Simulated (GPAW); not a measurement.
# ZrO2 (P4_2/nmc): the O K absorption edge, part 3 of 4

Aim: the dependence of the O K near-edge features of ZrO2 (P4_2/nmc) on volume.

GPAW 26.7.0; X-ray absorption from dipole matrix elements to empty bands, plane-wave PAW PBE.

So far. Step 4 (Spectrum with FCH, O atom 3): The hole costs E(hole) − E(ground) = 528.27 eV, and the lowest empty level of the hole cell on the spectrum's mesh lies at 11.43 eV, which puts the zero at 539.70 eV. One term is added: -8.91 eV, since the hole is spin-paired here and a spin-polarised one costs that much less in the free atom (computed apart). The photon energy is then 530.79 eV. The functional and the charged cell's background leave an error of a few eV in such absolute values.

## 7. Reference energy of the supercell

Level of this step: plane-wave PAW DFT, PBE, self-consistent field (GPAW).

The cell changes for the next run, so it gets a reference energy of its own.

The cell differs from the one that the last finished run ended in (a 4.982 → 5.034 Å, b 4.982 → 5.034 Å, c 6.175 → 6.240 Å).

The input, scf.py:

```python
import numpy as np
from ase import Atoms
from ase.parallel import parprint, paropen
from gpaw import GPAW, PW, FermiDirac, Mixer, MixerDif, setup_paths
from gpaw.test import gen
setup_paths.insert(0, '.')
gen('O', name='nch1s', xcname='PBE', corehole=(1, 0, 0), write_xml=True)
from gpaw.mpi import world
world.barrier()

atoms = Atoms('Zr4O8',
    cell=[[-3.55977327, 3.55977327, 0],
     [-3.55977327, -3.55977327, 0],
     [3.55977327, 0, 5.1247035]],
    scaled_positions=[[0.25, 0.75, 0.5],
     [0.75, 0.25, 0.5],
     [0, 0, 0],
     [0.5, 0.5, 0],
     [0.1485, 0.1485, 0.797],
     [0.6485, 0.6485, 0.797],
     [0.8985, 0.8985, 0.297],
     [0.3985, 0.3985, 0.297],
     [0.6015, 0.1015, 0.703],
     [0.1015, 0.6015, 0.703],
     [0.3515, 0.8515, 0.203],
     [0.8515, 0.3515, 0.203]],
    pbc=True)
atoms.calc = calc = GPAW(legacy_gpaw=True, mode=PW(500, force_complex_dtype=True), xc='PBE', setups={4: 'nch1s'},
    kpts={'size': (4, 4, 4), 'gamma': True}, occupations=FermiDirac(0.02),
    charge=0, mixer=Mixer(0.1, 5, 50), maxiter=150,
    convergence={'density': 0.0001, 'eigenstates': 1e-6}, txt='scf.txt')
energy = atoms.get_potential_energy() + calc.get_reference_energy()
ef = calc.get_fermi_level()
out = dict(energy=energy, fermi=ef, forces=atoms.get_forces().tolist())
parprint(f'all-electron energy {energy:.4f} eV, Fermi level {ef:.4f} eV')
ev = np.array([[calc.get_eigenvalues(k, s) for k in range(len(calc.get_ibz_k_points()))] for s in range(calc.get_number_of_spins())])
out['homo'], out['lumo'], out['counts'] = ev[ev < ef].max(), ev[ev > ef].min(), sorted(set((ev < ef).sum((0, 2)).tolist()))
out['filled'] = (ev[:, 0] < ef).sum(1).tolist()
import json
with paropen('out.json', 'w') as f:
    json.dump(out, f)
```

Command:

```
$ OMP_NUM_THREADS=1 mpirun -n 4 gpaw python scf.py
```

Numbers of over 12 decimals in the logs are rounded to 6 here.

The program printed:

```text
Input parameters:
  convergence: {density: 0.0001,
                eigenstates: 1e-06}
  kpts: {gamma: True,
         size: (4, 4, 4)}
  maxiter: 150
  mixer: {backend: pulay,
          beta: 0.1,
          method: separate,
          nmaxold: 5,
          weight: 50}
  mode: {ecut: 500.0,
         force_complex_dtype: True,
         name: pw}
  occupations: {fixmagmom: False,
                name: fermi-dirac,
[...]
2s(2) :    -0.880545     1.081993
*s    :     0.119455
2p(4) :    -0.331818     0.878848
*p    :     0.668182
*d    :     0.000000
--------------------------------

Diagonalizing with gridspacing h=0.050

state   all-electron     PAW
-------------------------------
2s:      -0.880545    -0.881653
2p:      -0.331818    -0.335594
*d:                    0.049820
*f:                    0.077145
-------------------------------
all-electron energy -408009.8525 eV, Fermi level 8.6479 eV
[key lines of the parts left out:]
Converged after 16 iterations.
Dipole moment: (0.000014, -0.000000, 0.000017) |e|*Ang
Free energy:   -108.749056
Fermi level: 8.64794
```

The job ended after 78 s (4 MPI ranks of Arm Neoverse N1, shared host; peak memory 0.28 GiB).

Reference energy: -408009.852 eV with the cores included.

## 8. Spectrum with FCH, O atom 3

Shorter bonds are expected to push antibonding states and scattering resonances up, and longer ones down; the cell is scaled to test that.

Changed against the first core-hole run: volume scale from 1 to 0.97.

The input, xas.py:

```python
import numpy as np
from ase import Atoms
from ase.parallel import parprint, paropen
from gpaw import GPAW, PW, FermiDirac, Mixer, MixerDif, setup_paths
from gpaw.test import gen
setup_paths.insert(0, '.')
gen('O', name='fch1s', xcname='PBE', corehole=(1, 0, 1), write_xml=True)
from gpaw.mpi import world
world.barrier()

atoms = Atoms('Zr4O8',
    cell=[[-3.55977327, 3.55977327, 0],
     [-3.55977327, -3.55977327, 0],
     [3.55977327, 0, 5.1247035]],
    scaled_positions=[[0.25, 0.75, 0.5],
     [0.75, 0.25, 0.5],
     [0, 0, 0],
     [0.5, 0.5, 0],
     [0.1485, 0.1485, 0.797],
     [0.6485, 0.6485, 0.797],
     [0.8985, 0.8985, 0.297],
     [0.3985, 0.3985, 0.297],
     [0.6015, 0.1015, 0.703],
     [0.1015, 0.6015, 0.703],
     [0.3515, 0.8515, 0.203],
     [0.8515, 0.3515, 0.203]],
    pbc=True)
atoms.calc = calc = GPAW(legacy_gpaw=True, mode=PW(500, force_complex_dtype=True), xc='PBE', setups={4: 'fch1s'},
    kpts={'size': (4, 4, 4), 'gamma': True}, occupations=FermiDirac(0.02),
    charge=0, mixer=Mixer(0.1, 5, 50), maxiter=150,
    convergence={'density': 0.0001, 'eigenstates': 1e-6}, txt='scf.txt')
energy = atoms.get_potential_energy() + calc.get_reference_energy()
ef = calc.get_fermi_level()
out = dict(energy=energy, fermi=ef, forces=atoms.get_forces().tolist())
parprint(f'all-electron energy {energy:.4f} eV, Fermi level {ef:.4f} eV')
ev = np.array([[calc.get_eigenvalues(k, s) for k in range(len(calc.get_ibz_k_points()))] for s in range(calc.get_number_of_spins())])
out['homo'], out['lumo'], out['counts'] = ev[ev < ef].max(), ev[ev > ef].min(), sorted(set((ev < ef).sum((0, 2)).tolist()))
out['filled'] = (ev[:, 0] < ef).sum(1).tolist()

from ase.units import Ha
from gpaw.xas import dipole_matrix_elements
nb = int(calc.get_number_of_electrons() / 2) + 100
top, nb = nb, nb + 8 + nb // 12
nscf = calc.fixed_density(kpts={'size': (5, 5, 5), 'gamma': True}, nbands=nb,
    convergence={'bands': top, 'eigenstates': 5e-3}, maxiter=60, txt='nscf.txt')
cell = atoms.cell.array
ops = [cell.T @ U.T @ np.linalg.inv(cell.T) for U in nscf.wfs.kd.symmetry.op_scc]
filled = [48]  # bands filled in the ground state, by spin
E = np.arange(-6, 34, 0.1)
fwhm = np.interp(E, [4, 25], [0.9, 3.5])
Y, X, zero, highest = 0, 0, 1e9, 1e9
for spin in range(nscf.get_number_of_spins()):
    wfs = nscf.wfs
    mine = wfs.bd.get_slice()  # this rank's bands
    A = dipole_matrix_elements(wfs.setups[4])
    eps = np.zeros((wfs.kd.nibzkpts, nb))
    d = np.zeros((3, A.shape[1], wfs.kd.nibzkpts, nb), complex)
    for kpt in wfs.kpt_u:
        if kpt.s == spin and 4 in kpt.P_ani:
            eps[kpt.k, mine] = kpt.eps_n * Ha
            d[:, :, kpt.k, mine] = (kpt.weight * wfs.nspins / 2) ** 0.5 * np.inner(A, kpt.P_ani[4])
    world.sum(eps)
    world.sum(d)
    T = np.einsum('amkn,bmkn->abkn', d, d.conj()).real
    T = sum(np.einsum('ai,ijkn,bj->abkn', R, T, R) for R in ops) / len(ops)
    empty = np.ones_like(eps, bool) & (np.arange(nb) >= filled[spin])
    zero, highest = min(zero, eps[empty].min()), min(highest, eps[:, top - 1].min())
    lines = [(eps, T, empty)] if spin == 0 else lines + [(eps, T, empty)]
for eps, T, empty in lines:
    f = np.einsum('aakn->akn', T).reshape(3, -1)
    x = eps.ravel() - zero
    w = np.interp(x, E, fwhm) / 2.35482
    g = np.exp(-0.5 * ((E[:, None] - x) / w) ** 2) / (w * (2 * np.pi) ** 0.5)
    Y = Y + (f * empty.ravel()) @ g.T
    X = X + (f * ~empty.ravel()) @ g.T
out.update(E=E.round(2).tolist(), xas=Y.tolist(), xes=X.tolist(), zero=zero, valid=highest - zero, nk=len(eps), nb=nb)
for i in range(0, len(E), 10):
    parprint(f'{E[i]:7.2f}', *(f'{v:10.3e}' for v in Y[:, i]))
import json
with paropen('out.json', 'w') as f:
    json.dump(out, f)
```

Command:

```
$ OMP_NUM_THREADS=1 mpirun -n 4 gpaw python xas.py
```

The program printed:

```text
Input parameters:
  convergence: {density: 0.0001,
                eigenstates: 1e-06}
  kpts: {gamma: True,
         size: (4, 4, 4)}
  maxiter: 150
  mixer: {backend: pulay,
          beta: 0.1,
          method: separate,
          nmaxold: 5,
          weight: 50}
  mode: {ecut: 500.0,
         force_complex_dtype: True,
         name: pw}
  occupations: {fixmagmom: False,
                name: fermi-dirac,
[...]
*p    :    -0.062351
*d    :     0.000000
--------------------------------

Diagonalizing with gridspacing h=0.050

state   all-electron     PAW
-------------------------------
2s:      -1.608483    -1.609927
2p:      -1.062351    -1.068630
*d:                   -0.061610
*f:                   -0.013338
-------------------------------
all-electron energy -407481.9463 eV, Fermi level 9.0964 eV
[...]
32.00  5.789e-05  4.115e-05  5.096e-05
  33.00  5.951e-05  4.302e-05  5.035e-05
[key lines of the parts left out:]
Converged after 19 iterations.
Dipole moment: (0.463404, -0.000000, 0.365123) |e|*Ang
Free energy:   -135.641839
Fermi level: 9.09644
```

Elapsed: 4.5 min, on 4 MPI ranks; peak memory 0.46 GiB; 18 min of CPU time.

```
E (eV)  first run  this run
  -2.0       0.00      0.00
  -1.0       0.00      0.00
   0.0       0.46      0.41
   1.0       1.67      1.79
   2.0       0.38      0.27
   3.0       1.92      1.63
   4.0       2.51      2.72
   5.0       0.99      1.20
   6.0       0.64      0.74
   7.0       0.59      0.59
   8.0       0.46      0.45
   9.0       0.44      0.34
  10.0       1.01      0.81
  11.0       1.28      1.28
  12.0       1.26      1.32
  13.0       1.17      1.22
  14.0       0.99      1.03
  15.0       0.91      0.91
  16.0       0.90      0.90
  17.0       0.76      0.80
  18.0       0.63      0.64
  19.0       0.68      0.63
  20.0       0.84      0.78
  21.0       0.95      0.94
  22.0       0.94      0.97
  23.0       0.84      0.88
  24.0       0.72      0.76
  25.0       0.64      0.67
  26.0       0.59      0.61
  27.0       0.58      0.59
  28.0       0.59      0.59
  29.0       0.62      0.59
  30.0       0.69      0.63
  31.0       0.78      0.72
  32.0       0.83      0.80
```

Against the first run the r.m.s. difference is 11 %. The highest intensity below 16 eV goes from 3.7 eV (2.73) to 3.9 eV (2.75).

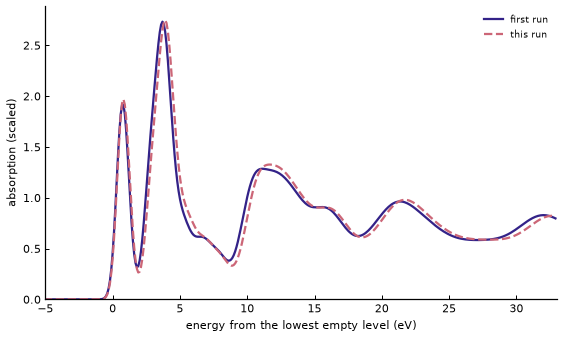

The effect of the change (volume scale from 1 to 0.97).

The photon energy of the zero moves by +0.10 eV.

## 9. Reference energy of the supercell

The cell changes for the next run, so it gets a reference energy of its own.

The cell differs from the one that the last finished run ended in (a 5.034 → 5.136 Å, b 5.034 → 5.136 Å, c 6.240 → 6.366 Å).

Edit scf.py of step 7 so:

```diff
@@ -11,5 +11,5 @@
 atoms = Atoms('Zr4O8',
-    cell=[[-3.55977327, 3.55977327, 0],
-     [-3.55977327, -3.55977327, 0],
-     [3.55977327, 0, 5.1247035]],
+    cell=[[-3.63170727, 3.63170727, 0],
+     [-3.63170727, -3.63170727, 0],
+     [3.63170727, 0, 5.22826076]],
     scaled_positions=[[0.25, 0.75, 0.5],
```

Command:

```
$ OMP_NUM_THREADS=1 mpirun -n 4 gpaw python scf.py
```

The program printed:

```text
Input parameters:
  convergence: {density: 0.0001,
                eigenstates: 1e-06}
  kpts: {gamma: True,
         size: (4, 4, 4)}
  maxiter: 150
  mixer: {backend: pulay,
          beta: 0.1,
          method: separate,
          nmaxold: 5,
          weight: 50}
  mode: {ecut: 500.0,
         force_complex_dtype: True,
         name: pw}
  occupations: {fixmagmom: False,
                name: fermi-dirac,
[...]
2s(2) :    -0.880545     1.081993
*s    :     0.119455
2p(4) :    -0.331818     0.878848
*p    :     0.668182
*d    :     0.000000
--------------------------------

Diagonalizing with gridspacing h=0.050

state   all-electron     PAW
-------------------------------
2s:      -0.880545    -0.881653
2p:      -0.331818    -0.335594
*d:                    0.049820
*f:                    0.077145
-------------------------------
all-electron energy -408010.0382 eV, Fermi level 7.8895 eV
[key lines of the parts left out:]
Converged after 19 iterations.
Dipole moment: (0.000016, 0.000000, -0.000014) |e|*Ang
Free energy:   -108.934721
Fermi level: 7.88952
```

Elapsed: 90 s, on 4 MPI ranks; peak memory 0.28 GiB; 6 min of CPU time.

Reference energy: -408010.038 eV with the cores included.

## 10. Spectrum with FCH, O atom 3

Shorter bonds are expected to push antibonding states and scattering resonances up, and longer ones down; the cell is scaled to test that.

Changed against the first core-hole run: volume scale from 1 to 1.03.

Edit xas.py of step 8 so:

```diff
@@ -11,5 +11,5 @@
 atoms = Atoms('Zr4O8',
-    cell=[[-3.55977327, 3.55977327, 0],
-     [-3.55977327, -3.55977327, 0],
-     [3.55977327, 0, 5.1247035]],
+    cell=[[-3.63170727, 3.63170727, 0],
+     [-3.63170727, -3.63170727, 0],
+     [3.63170727, 0, 5.22826076]],
     scaled_positions=[[0.25, 0.75, 0.5],
@@ -41,3 +41,3 @@
 from gpaw.xas import dipole_matrix_elements
-nb = int(calc.get_number_of_electrons() / 2) + 100
+nb = int(calc.get_number_of_electrons() / 2) + 105
 top, nb = nb, nb + 8 + nb // 12
```

Command:

```
$ OMP_NUM_THREADS=1 mpirun -n 4 gpaw python xas.py
```

The program printed:

```text
Input parameters:
  convergence: {density: 0.0001,
                eigenstates: 1e-06}
  kpts: {gamma: True,
         size: (4, 4, 4)}
  maxiter: 150
  mixer: {backend: pulay,
          beta: 0.1,
          method: separate,
          nmaxold: 5,
          weight: 50}
  mode: {ecut: 500.0,
         force_complex_dtype: True,
         name: pw}
  occupations: {fixmagmom: False,
                name: fermi-dirac,
[...]
*p    :    -0.062351
*d    :     0.000000
--------------------------------

Diagonalizing with gridspacing h=0.050

state   all-electron     PAW
-------------------------------
2s:      -1.608483    -1.609927
2p:      -1.062351    -1.068630
*d:                   -0.061610
*f:                   -0.013338
-------------------------------
all-electron energy -407481.4238 eV, Fermi level 8.3467 eV
[...]
32.00  5.941e-05  4.314e-05  5.034e-05
  33.00  5.506e-05  3.997e-05  4.440e-05
[key lines of the parts left out:]
Converged after 20 iterations.
Dipole moment: (0.472305, 0.000000, 0.377207) |e|*Ang
Free energy:   -135.119354
Fermi level: 8.34670
```

It took 4.7 min on 4 MPI ranks; peak memory 0.47 GiB.

```
E (eV)  first run  this run
  -2.0       0.00      0.00
  -1.0       0.00      0.00
   0.0       0.46      0.51
   1.0       1.67      1.54
   2.0       0.38      0.54
   3.0       1.92      2.20
   4.0       2.51      2.19
   5.0       0.99      0.83
   6.0       0.64      0.58
   7.0       0.59      0.59
   8.0       0.46      0.47
   9.0       0.44      0.58
  10.0       1.01      1.15
  11.0       1.28      1.24
  12.0       1.26      1.21
  13.0       1.17      1.13
  14.0       0.99      0.96
  15.0       0.91      0.91
  16.0       0.90      0.87
  17.0       0.76      0.72
  18.0       0.63      0.64
  19.0       0.68      0.73
  20.0       0.84      0.88
  21.0       0.95      0.95
  22.0       0.94      0.90
  23.0       0.84      0.80
  24.0       0.72      0.69
  25.0       0.64      0.61
  26.0       0.59      0.58
  27.0       0.58      0.58
  28.0       0.59      0.60
  29.0       0.62      0.66
  30.0       0.69      0.76
  31.0       0.78      0.83
  32.0       0.83      0.82
```

The scaled spectrum changes by 10 % r.m.s. The highest intensity below 16 eV goes from 3.7 eV (2.73) to 3.5 eV (2.71).

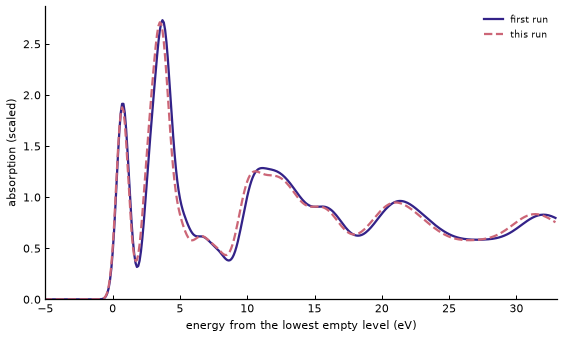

The effect of the change (volume scale from 1 to 1.03).

The photon energy of the zero moves by -0.10 eV.

## 11. Reference energy of the supercell

The cell changes for the next run, so it gets a reference energy of its own.

The cell differs from the one that the last finished run ended in (a 5.136 → 5.185 Å, b 5.136 → 5.185 Å, c 6.366 → 6.427 Å).

Edit scf.py of step 9 so:

```diff
@@ -11,5 +11,5 @@
 atoms = Atoms('Zr4O8',
-    cell=[[-3.63170727, 3.63170727, 0],
-     [-3.63170727, -3.63170727, 0],
-     [3.63170727, 0, 5.22826076]],
+    cell=[[-3.66662967, 3.66662967, 0],
+     [-3.66662967, -3.66662967, 0],
+     [3.66662967, 0, 5.27853558]],
     scaled_positions=[[0.25, 0.75, 0.5],
```

Command:

```
$ OMP_NUM_THREADS=1 mpirun -n 4 gpaw python scf.py
```

The program printed:

```text
Input parameters:
  convergence: {density: 0.0001,
                eigenstates: 1e-06}
  kpts: {gamma: True,
         size: (4, 4, 4)}
  maxiter: 150
  mixer: {backend: pulay,
          beta: 0.1,
          method: separate,
          nmaxold: 5,
          weight: 50}
  mode: {ecut: 500.0,
         force_complex_dtype: True,
         name: pw}
  occupations: {fixmagmom: False,
                name: fermi-dirac,
[...]
2s(2) :    -0.880545     1.081993
*s    :     0.119455
2p(4) :    -0.331818     0.878848
*p    :     0.668182
*d    :     0.000000
--------------------------------

Diagonalizing with gridspacing h=0.050

state   all-electron     PAW
-------------------------------
2s:      -0.880545    -0.881653
2p:      -0.331818    -0.335594
*d:                    0.049820
*f:                    0.077145
-------------------------------
all-electron energy -408009.8594 eV, Fermi level 7.5471 eV
[key lines of the parts left out:]
Converged after 21 iterations.
Dipole moment: (0.000027, -0.000000, 0.000038) |e|*Ang
Free energy:   -108.755916
Fermi level: 7.54710
```

Wall time 100 s (4 MPI ranks); peak memory 0.28 GiB; 6.7 min of CPU time.

Reference energy: -408009.859 eV with the cores included.

[end of part 3 of 4]

[Banner, clock and machine lines of the logs are left out without a mark of their own.]

[Logs are printed without paths, hosts, clocks, repeated set-up lines and the standing remarks that a program may print on its own settings, such as how far it seeks lower states.]

[Hosts, paths, dates, database ids (printed as entryN), source tags and the programs' standing remarks are cut or masked in the printed files.]

[Lists of maxima count a maximum above −3 eV only where it reaches 4 % of the highest in the window and stands out from its surroundings by 2 % of it (1.5 % where it reaches 55 %); shoulders and weaker maxima are passed over, and of the rest the first, up to two pre-edge ones and the few strongest are named.]
